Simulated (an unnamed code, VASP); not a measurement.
# VSe2 in two plane-wave programs

One calculation is typed for both programs; each brings its own data sets and cutoff. How far apart do they land? The cell is taken from a series of runs on this material, whose earlier steps may have relaxed or scaled it; both programs get it as it stands.

Program: the unnamed code. Level of theory: plane waves, with VASP 6.6.1 beside it; single point at r2SCAN. Results are calculated unless marked as measured.

## (1) Set-up

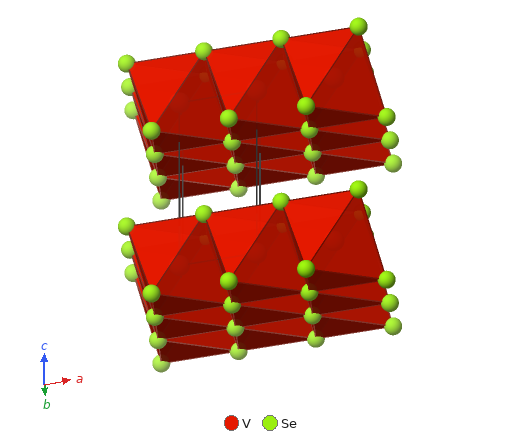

Start, viewed from a free direction; vanadium red, selenium green. 2×2×1 cells are drawn. Some periodic images of atoms are drawn too.

## (2) the unnamed code: single point, r2SCAN

The unnamed code runs on its default PAW (the set named soft_2) files.

A single point gives forces, pressure and levels at one fixed geometry, so differences don't come from the geometry; what else differs is listed under the comparison.

input.yaml

```yaml
crystal:
  lattice:
    - [3.4847963905, 0.0, 0.0]
    - [-1.7423981952, 3.0179222011, 0.0]
    - [0.0, 0.0, 6.4347430708]
  atoms:
    - { symbol: V, position: [0.0, 0.0, 0.0], spin: 1.33 }
    - { symbol: Se, position: [0.3333333333, 0.6666666667, 0.2425331786], spin: -0.149 }
    - { symbol: Se, position: [0.6666666667, 0.3333333333, 0.7574668214], spin: -0.149 }
hamiltonian:
  xc: r2scan
  pseudopotentials: { kind: paw }
magnetization:
  spin_polarized: true
kpoints:
  mp_grid: { grid: [8, 8, 4] }
scf:
  occupations: { method: gaussian, width: 0.05 }
  n_extra_bands: 6
output:
  forces: true
  stress: true
  eigenvalues: true
  write_density: true
  write_potential: true
  elf: true
  volumetric_format: npy
```

The run is started by

```sh
dft run input.yaml --threads 2 --pin off --max-ram 4608MiB --backend cpu --events-out ev --progress --plain --runs-dir out
```

Numbers of over 12 decimals in the logs are rounded to 6 here.

The program printed:

```text
scf.n_extra_bands = 6 over 23 filled bands (N_el = 45.0): the run solves 29 bands
Engine: dft, aarch64-unknown-linux-gnu
Pseudopotentials: kind: paw
Pseudopotential: V, paw, valence charge 13, recommended cutoff 500 eV (meta_gga), V.paw
Pseudopotential: Se, paw, valence charge 16, recommended cutoff 500 eV (meta_gga), Se.paw
Functional definition: r2SCAN
  parameter k0 = 0.174
  parameter k1 = 0.065
  parameter a1 = 4.9479
  exchange = r2scan_x(k0 = k0, k1 = k1, a1 = a1)
  correlation = r2scan_c
Crystal: 3 atoms, lattice volume = 67.673 Å³
Basis set: ecut = 500 eV, 1727 PW (Γ), exchange–correlation on 108×108×192 points (64 copies of the dense FFT grid, shifted against one another)
Bands: 29, of which v1, the nominal top of the filled ones, is band 23 counted from 1 (22 counted from 0)
Symmetry: 12 space group operations
Space group: P-3m1 (ITA 164), of the structure as read, at distance tolerance 4.1e-5 Å
Magnetic group: BNS 164.85 (UNI 1315), of the structure as read, at distance tolerance 4.1e-5 Å
k-points: 35 of 256
Non-local potential: V, projectors of the file, l = 0: 3, l = 1: 2, l = 2: 3, l = 3: 1
Non-local potential: Se, projectors of the file, l = 0: 2, l = 1: 2, l = 2: 3, l = 3: 1
PAW form: soft (Blöchl's): semilocal exchange-correlation on the pseudo side does not see the compensation charge
PAW frozen core: V, regenerated for the run's functional (the file was generated under x = pbe(κ = 0.804, μ = 0.219515), c = pbe(β = 0.066725))
PAW frozen core: Se, regenerated for the run's functional (the file was generated under x = pbe(κ = 0.804, μ = 0.219515), c = pbe(β = 0.066725))
PAW one-centre angular grid: V, 590 points (default); XC on 160 Gauss nodes
PAW one-centre angular grid: Se, 590 points (default); XC on 160 Gauss nodes
Initial density: superposition of atomic densities (chi_scale 0.1, normalization cell, long waves kept (reshape's long-wave potential 0.09 eV rms))
Starting moments: Σ|m| = 1.628 μB on 3 of 3 sites
Initial wavefunctions: pseudopotential atomic-orbital guess
Functional: x = r2scan, c = r2scan; τ floored in thin density (d = 2e-4 eV/Å³)
SCF iter   1: F=—  HF=-13875.463483 eV  |F-HF|=—  |Δ(HF+E_count)|=         —  Δρ=2.46e-2 (↑2.46e-2 ↓2.23e-2)  dr2=4.91e0  dr2_τ=1.42e-2  dr2_m=3.30e-2  M=1.060 μB ∫|m|=1.642 μB  β_m=1.00  ethr=3.10e-3  ⟨swp⟩=5.8  Hψ=7581  notcnv=0
Mixer restart at iter 1: flushing history
preconditioner: auto → Kerker (q_TF=auto, 2.549 Å⁻¹)  [metal: Δε(μ)=0.019 eV  Ē_g=8.706 eV  σ=0.050 eV  W_gap=0.21  n_scr=22 (ndim 8)  ℏωp=18.6 eV  f_vac=0.052  D(μ)=1.25/eV (n_scr^D=2)]
spin=Collinear: Kerker preconditioning applied to the charge; magnetization (m = ρ↑ − ρ↓) channel mixes plain (no charge-response kernel on spin).
SCF iter   2: F=—  HF=-13875.748171 eV  |F-HF|=—  |Δ(HF+E_count)|=   2.85e-1  Δρ=1.82e-2 (↑1.82e-2 ↓1.73e-2)  dr2=3.36e0  dr2_τ=1.24e-3  dr2_m=4.22e-3  M=1.069 μB ∫|m|=1.751 μB  β_m=1.00  ethr=3.10e-3  ⟨swp⟩=2.0  Hψ=2919  notcnv=0  defer=122  κ⁻¹=1.0e0(r=1)
SCF iter   3: F=—  HF=-13875.414980 eV  |F-HF|=—  |Δ(HF+E_count)|=   3.33e-1  Δρ=1.14e-2 (↑1.14e-2 ↓8.74e-3)  dr2=3.94e-1  dr2_τ=2.85e-3  dr2_m=2.02e-2  M=1.090 μB ∫|m|=2.012 μB  β_m=1.00  ethr=3.10e-3  ⟨swp⟩=3.0  Hψ=3116  notcnv=0  defer=122  κ⁻¹=7.9e-3(r=2)
SCF iter   4: F=—  HF=-13875.517184 eV  |F-HF|=—  |Δ(HF+E_count)|=   1.02e-1  Δρ=7.98e-3 (↑7.29e-3 ↓7.98e-3)  dr2=2.18e-1  dr2_τ=1.92e-3  dr2_m=6.14e-4  M=1.063 μB ∫|m|=1.999 μB  β_m=1.00  ethr=8.75e-4  ⟨swp⟩=2.3  Hψ=3343  notcnv=0  defer=123  κ⁻¹=5.8e-3(r=3)
SCF iter   5: F=—  HF=-13875.752574 eV  |F-HF|=—  |Δ(HF+E_count)|=         —  Δρ=5.04e-3 (↑3.64e-3 ↓5.04e-3)  dr2=8.91e-2  dr2_τ=2.33e-4  dr2_m=2.32e-3  M=1.063 μB ∫|m|=1.984 μB  β_m=1.00  ethr=4.84e-4  ⟨swp⟩=2.2  Hψ=3187  notcnv=0  defer=123
Mixer restart at iter 5: flushing history
SCF iter   6: F=—  HF=-13875.775381 eV  |F-HF|=—  |Δ(HF+E_count)|=   2.28e-2  Δρ=3.55e-3 (↑3.19e-3 ↓3.55e-3)  dr2=6.56e-2  dr2_τ=1.10e-4  dr2_m=1.71e-4  M=1.063 μB ∫|m|=1.997 μB  β_m=1.00  ethr=1.98e-4  ⟨swp⟩=2.0  Hψ=2597  notcnv=0  defer=123  κ⁻¹=1.0e0(r=1)
SCF iter   7: F=—  HF=-13875.786197 eV  |F-HF|=—  |Δ(HF+E_count)|=   1.08e-2  Δρ=1.69e-3 (↑1.69e-3 ↓1.66e-3)  dr2=1.13e-2  dr2_τ=5.70e-5  dr2_m=4.76e-4  M=1.063 μB ∫|m|=2.024 μB  β_m=1.00  ethr=1.46e-4  ⟨swp⟩=2.0  Hψ=3274  notcnv=0  defer=123  κ⁻¹=2.6e-2(r=2)
SCF iter   8: F=—  HF=-13875.780305 eV  |F-HF|=—  |Δ(HF+E_count)|=   5.89e-3  Δρ=1.50e-3 (↑1.50e-3 ↓1.34e-3)  dr2=5.21e-3  dr2_τ=6.19e-5  dr2_m=5.81e-5  M=1.063 μB ∫|m|=2.028 μB  β_m=1.00  ethr=2.51e-5  ⟨swp⟩=2.0  Hψ=3296  notcnv=0  defer=122  κ⁻¹=5.7e-3(r=3)
[...]
SCF 1 converged in 22 iterations: F = -13875.790303 eV  dr2 = 7.25e-9
  greatest PAW one-centre occupation: 1.001 electrons in one spin orbital (limit 2), on the V atom at site 0 (counted from 0), in its partial waves of l = 1
Symmetry: 4 space group operations
k-points: 78 of 256
Initial density: read from a saved state, or passed on in memory by an earlier SCF of this step, an earlier step, the calling program or the single point that the run made first
Starting moments: Σ|m| = 1.628 μB on 3 of 3 sites; this step starts from the density that it was given
Initial wavefunctions: those read from a saved state, or passed on in memory by an earlier step or the calling program
[...]
preconditioner: auto → Kerker (q_TF=auto, 2.549 Å⁻¹)  [metal: Δε(μ)=0.047 eV  Ē_g=8.774 eV  σ=0.050 eV  W_gap=0.46  n_scr=22 (ndim 8)  ℏωp=18.6 eV  f_vac=0.098  D(μ)=1.59/eV (n_scr^D=4)]
spin=Collinear: Kerker preconditioning applied to the charge; magnetization (m = ρ↑ − ρ↓) channel mixes plain (no charge-response kernel on spin).
[...]
SCF iter   4: F=—  HF=-13875.791504 eV  |F-HF|=—  |Δ(HF+E_count)|=   2.13e-6  Δρ=9.20e-6 (↑9.20e-6 ↓7.87e-6)  dr2=2.49e-7  dr2_τ=1.65e-9  dr2_m=7.03e-9  M=1.063 μB ∫|m|=2.022 μB  ethr=1.79e-8  ⟨swp⟩=1.0  Hψ=10496  notcnv=0
SCF iter   5: F=-13875.791504 eV  HF=-13875.791504 eV  |F-HF|=4.41e-9  |Δ(HF+E_count)|=   5.20e-8  Δρ=2.00e-6 (↑2.00e-6 ↓1.21e-6)  dr2=6.74e-9  dr2_τ=8.69e-11  dr2_m=5.26e-10  M=1.063 μB ∫|m|=2.022 μB  ethr=2.22e-10  ⟨swp⟩=1.0  Hψ=12662  notcnv=0
SCF iter   6: F=-13875.791504 eV  HF=-13875.791504 eV  |F-HF|=4.39e-9  |Δ(HF+E_count)|=  1.46e-11  Δρ=2.00e-6 (↑2.00e-6 ↓1.21e-6)  dr2=6.72e-9  dr2_τ=8.72e-11  dr2_m=5.27e-10  M=1.063 μB ∫|m|=2.022 μB  ethr=1.50e-11  ⟨swp⟩=1.0  Hψ=14091  notcnv=0
SCF 2 converged in 6 iterations: F = -13875.791504 eV  dr2 = 6.72e-9
iter 1 solved again at ethr=1.50e-11 eV; its pass at ethr=3.10e-3 eV (dr2=6.74e-9 eV) is discarded
SCF iter   1: F=-13875.791504 eV  HF=-13875.791504 eV  |F-HF|=4.39e-9  |Δ(HF+E_count)|=         —  Δρ=2.00e-6 (↑2.00e-6 ↓1.21e-6)  dr2=6.73e-9  dr2_τ=8.70e-11  dr2_m=5.27e-10  M=1.063 μB ∫|m|=2.022 μB  β_m=1.20  ethr=1.50e-11  ⟨swp⟩=1.0  Hψ=17075  notcnv=0
preconditioner: auto → Resta (q_TF=auto, 2.549 Å⁻¹)  ε∞=5.5  [insulator: Δε(μ)=0.051 eV  Ē_g=8.777 eV  σ=0.050 eV  W_gap=0.51  n_scr=22 (ndim 8)  ℏωp=18.6 eV  f_vac=0.097  D(μ)=1.15/eV (n_scr^D=2)  ε∞_Penn≈5.5]
spin=Collinear: Resta preconditioning applied to the charge; magnetization (m = ρ↑ − ρ↓) channel mixes plain (no charge-response kernel on spin).
SCF iter   2: F=-13875.791504 eV  HF=-13875.791504 eV  |F-HF|=1.72e-9  |Δ(HF+E_count)|=  2.46e-10  Δρ=1.26e-6 (↑1.26e-6 ↓7.49e-7)  dr2=3.15e-9  dr2_τ=3.43e-11  dr2_m=1.58e-10  M=1.063 μB ∫|m|=2.022 μB  ethr=1.50e-11  ⟨swp⟩=6.8  Hψ=20902  notcnv=0
SCF 3 converged in 2 iterations: F = -13875.791504 eV  dr2 = 3.15e-9
iter 1 solved again at ethr=7.00e-12 eV; its pass at ethr=2.22e-6 eV (dr2=3.15e-9 eV) is discarded
SCF iter   1: F=-13875.791504 eV  HF=-13875.791504 eV  |F-HF|=1.72e-9  |Δ(HF+E_count)|=         —  Δρ=1.26e-6 (↑1.26e-6 ↓7.49e-7)  dr2=3.15e-9  dr2_τ=3.43e-11  dr2_m=1.58e-10  M=1.063 μB ∫|m|=2.022 μB  ethr=7.00e-12  ⟨swp⟩=1.0  Hψ=21594  notcnv=0
spin=Collinear: Resta preconditioning applied to the charge; magnetization (m = ρ↑ − ρ↓) channel mixes plain (no charge-response kernel on spin).
SCF iter   2: F=-13875.790479 eV  HF=-13875.791066 eV  |F-HF|=5.87e-4  |Δ(HF+E_count)|=   4.37e-4  Δρ=1.24e-3 (↑1.24e-3 ↓1.00e-3)  dr2=1.59e-3  dr2_τ=4.30e-5  dr2_m=4.25e-5  M=1.064 μB ∫|m|=1.998 μB  ethr=2.22e-6  ⟨swp⟩=1.0  Hψ=20852  notcnv=0
preconditioner: auto → Kerker (q_TF=auto, 2.549 Å⁻¹)  [metal: Δε(μ)=0.027 eV  Ē_g=8.771 eV  σ=0.050 eV  W_gap=0.29  n_scr=22 (ndim 8)  ℏωp=18.6 eV  f_vac=0.098  D(μ)=1.15/eV (n_scr^D=2)]
spin=Collinear: Kerker preconditioning applied to the charge; magnetization (m = ρ↑ − ρ↓) channel mixes plain (no charge-response kernel on spin).
SCF iter   3: F=-13875.791411 eV  HF=-13875.791628 eV  |F-HF|=2.17e-4  |Δ(HF+E_count)|=   5.62e-4  Δρ=2.25e-4 (↑2.25e-4 ↓1.51e-4)  dr2=2.41e-4  dr2_τ=1.06e-6  dr2_m=3.71e-6  M=1.063 μB ∫|m|=2.002 μB  ethr=2.22e-6  ⟨swp⟩=1.0  Hψ=13452  notcnv=0
an SCF along what the orbitals of the run's state read of its open shells (or to have them read: on a GPU, or by another smearing), with 8 of the crystal's symmetry operations given up (78 k-points in place of 35), reached no lower state that the run goes on to. This is no proof of a minimum
SCF converged after 2 iterations
Magnetization: 1.0626 μB (23.0313 up, 21.9687 down)
Absolute magnetization: 2.0002 μB (∫|ρ↑−ρ↓|, with the PAW one-centre terms)
Spin contamination: 0.1999 ħ² per cell (⟨S²⟩ above its minimum at these occupations)
Per-site moments (μB) at R_I (Å): [(1.338919, 1.050339), (-0.171008, 1.050339), (-0.171008, 1.050339)]
Free energy (F): -13875.791504 eV
Harris-Foulkes:  -13875.791504 eV  (|F-HF|=1.72e-9)
Internal energy: -13875.790068 eV  (E = F + TS)
E sigma→0 (E₀):  -13875.790786 eV
Entropy (-TS):   -0.001436 eV (-0.479 meV/atom)
Fermi energy:    8.617044 eV
--- Per-component energies (eV) ---
  E_band       = -1036.644331
  E_kinetic    = 569.669625
  E_local      = -6520.302395  (includes V_loc(G=0)·N_el)
  E_nonlocal   = -1235.338227
  E_hartree    = 3155.870666
  E_xc         = -322.096433
  E_vxc        = -393.878262  (∫ρ·V_xc dr)
  E_paw        = -4971.599993  (= ΣΔE_a)
  E_vpaw       = 208.919962  (= ΣTr[D̂ρ^β])
  E_aug_tail   = -0.000242  (compensation charges beyond the density's cutoff)
  E_vtau       = 22.541509  (kinetic-family band-sum trace: ∫τ·v_τ [+ j·A + Jᵃ·Aᵃ] dr)
  E_ewald      = -4548.197746
  E_core_change = -3.795321  (= ΣΔE_core)
  E_smearing   = -0.001436  (= −TS)
  E_closure    = -0.000000  (closes the sum)
  Σ components = -13875.791504   (vs F -13875.791504, Δ=0.00e0)
--- Forces (eV/Å), atoms counted from 1 ---
  atom   1  V     -0.00000000     0.00000000     0.00000000
  atom   2  Se     0.02854246     0.01647900    -0.54841511
  atom   3  Se    -0.02854246    -0.01647900     0.54841511
  max |Σ_I F_I| component: 3.47e-18 eV/Å
--- Stress (GPa, compression-positive) ---
       -4.196478      -0.587552       0.235797
       -0.587552      -3.518032       0.136137
        0.235790       0.136133      -4.225289
  P = ⅓ Tr σ = -3.9799 GPa (-39.799 kbar)
--- Band table (eV; the first three rows and the last of 156) ---
  k-point 0 ↑: bands = [... 19 lower, 7.6162, 7.7493, 8.2410, 8.2737, 9.3952, 9.3982, 11.6517, 11.7546, ... 2 higher]
  k-point 1 ↑: bands = [... 19 lower, 7.1198, 7.6147, 7.7480, 8.6765, 9.3429, 9.3459, 11.7261, 11.8287, ... 2 higher]
  k-point 2 ↑: bands = [... 19 lower, 6.2731, 7.6132, 7.7467, 8.7501, 9.2926, 9.2959, 11.7988, 11.9014, ... 2 higher]
  k-point 77 ↓: bands = [... 19 lower, 6.2663, 6.9282, 7.4621, 9.2095, 10.5759, 10.9912, 11.9465, 12.4394, ... 2 higher]
```

Run time: 2.1 min. Hardware: 2 threads of Arm Neoverse V2, shared host; peak memory 1.2 GiB.

The column dr2 measures how far the density is from self-consistency, as an energy; F and HF (Harris–Foulkes) agree once it is small.

The run ends at a pressure of -3.98 GPa, with forces up to 0.55 eV/Å.

(Continued in part 2 of 2.)

[Lines on the potential files, build, host, timing and source positions are cut from VASP's logs without a mark.]

[Logs are printed without paths, hosts, clocks, repeated set-up lines and the standing remarks that a program may print on its own settings, such as how far it seeks lower states.]

[Hosts, paths, dates, database ids (printed as entryN), source tags and the programs' standing remarks are cut or masked in the printed files.]
